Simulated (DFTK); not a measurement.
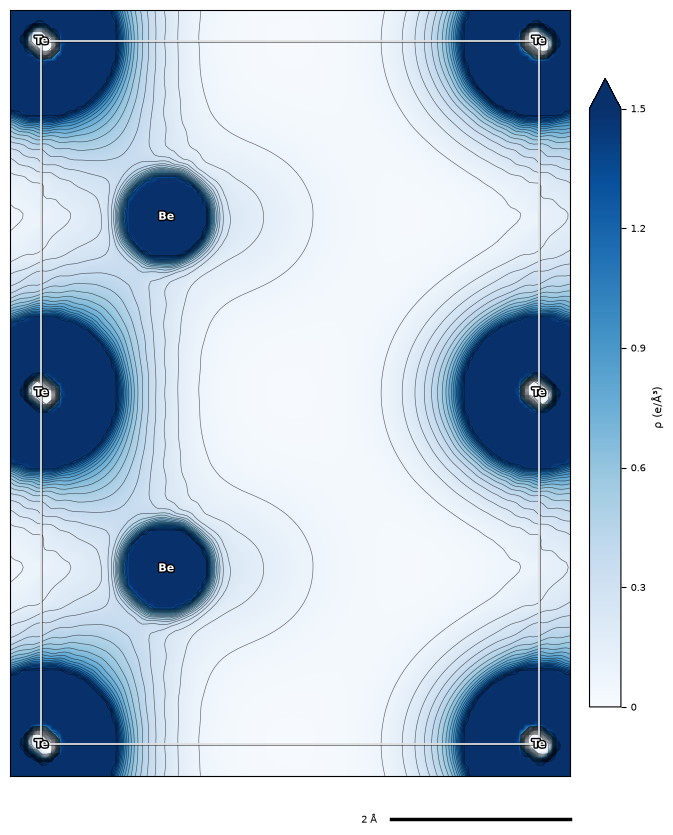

Figure. BeTe. Valence electron density on the (110) plane of the conventional cell.

Space group F-43m.

Level of theory: Kohn-Sham DFT of a periodic cell, PBE0, sg15-PBE-1.2 in DFTK.

In a pseudopotential calculation such maps are meaningful between the atoms, not at the nuclei.

Describe what can be read from this map.

- The plane passes through Te and Be nuclei.
- Be–Te (2.40 Å): ρ is about 0.58 e/Å³ halfway.
- Between the atoms the lowest density in this plane is 0.01 e/Å³.

The PBE0 single point behind this (2 atoms in its input) took 16 min (wall time) on one thread of Intel Xeon Platinum 8375C (Ice Lake). Command: `julia --threads=1 run.jl`. The host was shared with other jobs.
